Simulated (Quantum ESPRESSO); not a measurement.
# LaCo₅ seen along its three axes

LaCo₅ (space group P6/mmm, No. 191); a = 4.865 Å and c = 3.888 Å. The picture shows the structure after relaxing cell and atoms with LDA in Quantum ESPRESSO.

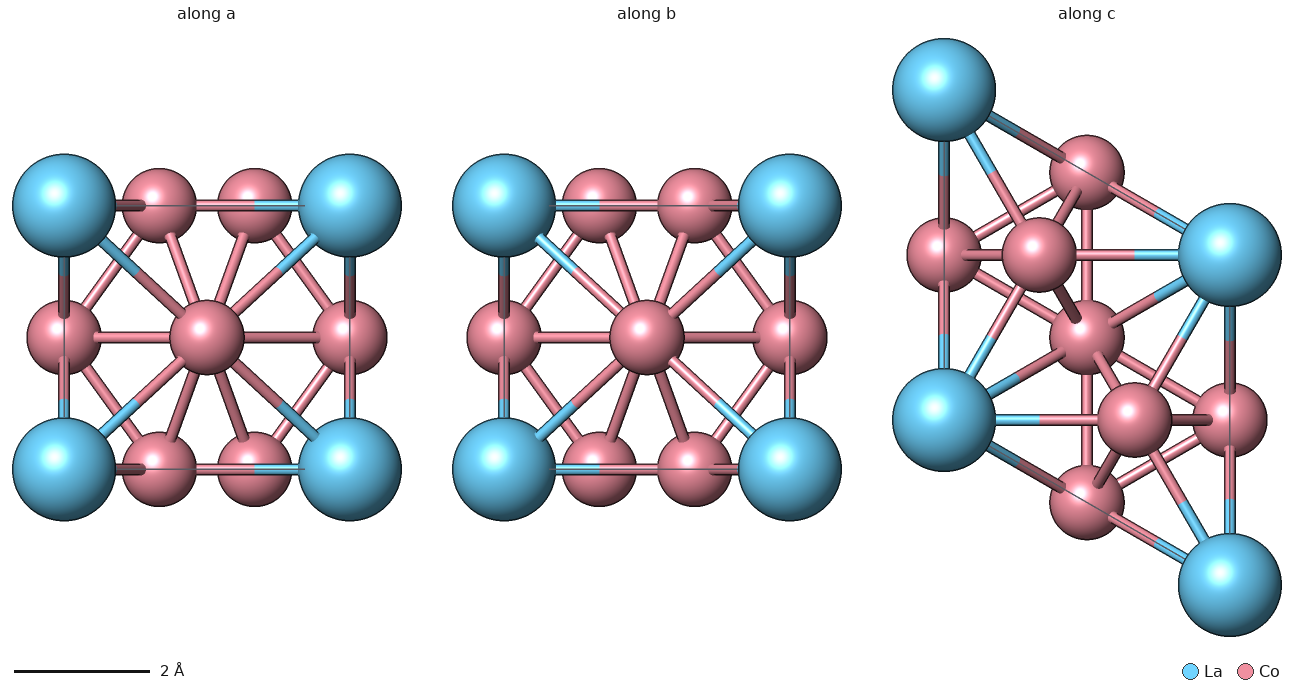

Down c the outline of the cell is a rhombus with angles of 60° and 120°, 4.86 Å on a side. The other two views show the cell's height c = 3.89 Å.

Atoms that lie behind one another merge in such a view: the 17 balls drawn show at 11 places down a, 11 places down b and 11 places down c.

Measured cost: 6.6 min on 8 MPI ranks of Arm Neoverse V2, shared host (Quantum ESPRESSO's pw.x, cell relaxation, LDA, spin-polarised, LaCo5, 6 atoms, k-mesh 6×6×6, cutoff 612.3 eV).

[This study's Quantum ESPRESSO runs used version 7.5.]
